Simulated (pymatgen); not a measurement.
# X-ray and neutron powder patterns of K₃GaF₆

K₃GaF₆ (space group Fm3̄m, No. 225), a = 8.665 Å. Both patterns were computed from this one structure by kinematic theory, for Co Kα₁ radiation (1.7890 Å) and neutrons of 1.909 Å (nuclear scattering alone). The axis Q = 4π sin θ/λ doesn’t depend on the wavelength, so lines of the same planes stand at the same place.

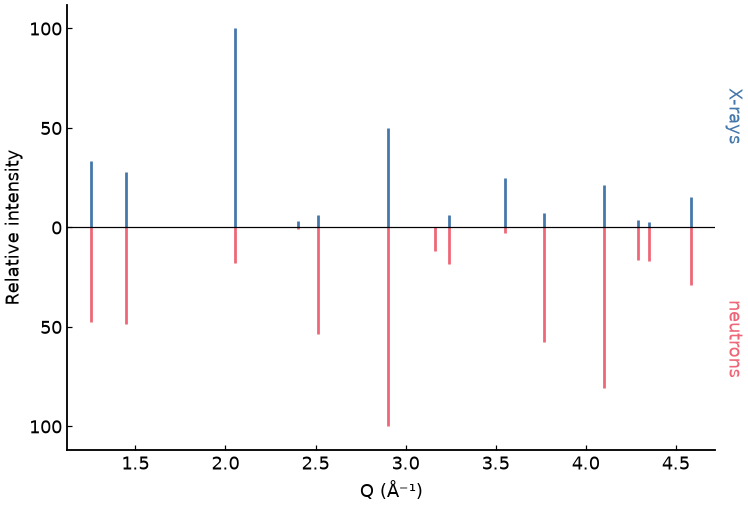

In the range that both cover, (220) (d = 3.063 Å) is the strongest line with X-rays and (400) (d = 2.166 Å) with neutrons. (440) goes from 22 % with X-rays to 81 % with neutrons. (220) goes from 100 % with X-rays to 18 % with neutrons. X-rays scatter from electrons, so Ga with 31 of them outweighs F with 9, and the atoms' scattering falls off towards high Q. Neutrons scatter from nuclei, without such a fall-off, and with scattering lengths that have nothing to do with the number of electrons: 7.3 fm for Ga, 3.7 fm for K and 5.7 fm for F. The X-ray pattern was computed with B factors of 1.1 to 1.6 Å², the neutron pattern with B factors of 0.7 to 1.2 Å². Both patterns are scaled to their strongest line in the range shown; lines under about 0.5 % are missing.

Measured cost of the runs behind these results (pymatgen, K3GaF6), all on 1 thread of Arm Neoverse V1, shared host:

| run | wall time |
| --- | --- |
| X-ray powder pattern | 1.6 s |
| neutron powder pattern | 1.6 s |
